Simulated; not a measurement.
# Reflectivity of TaC

TaC in the cubic space group Fm3̄m, with a = 4.446 Å. The program computed the response with PBE, for independent particles, on a mesh of 15 × 15 × 15 k-points. The carriers enter as a Drude term with a damping of 0.20 eV, which is set by hand.

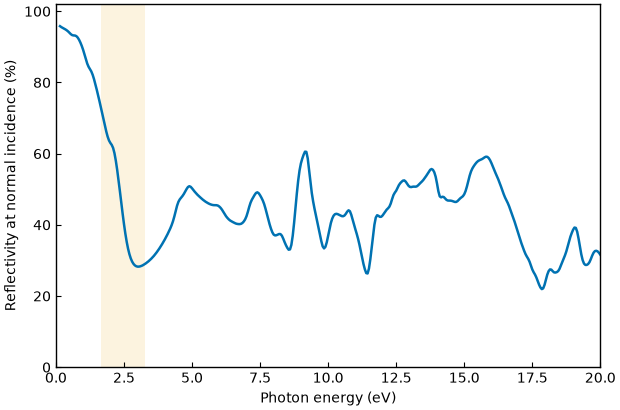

At 0.5 eV the metal reflects 94 % of the light. Within the visible range (shaded) the value runs between 28 and 73 %. Reflectivity falls under one half at 2.4 eV. The carriers alone would have a plasma energy of 8.3 eV; transitions between bands shape the curve as well.

Local fields are left out. Spin–orbit coupling, sizeable for Ta, isn't included.

Cost of the run (SCF and optical response, PBE, TaC, 2 atoms, k-mesh 11×11×11, cutoff 420 eV, dense mesh 15×15×15): 18 s of wall time on 2 threads of Arm Neoverse V2, shared host.
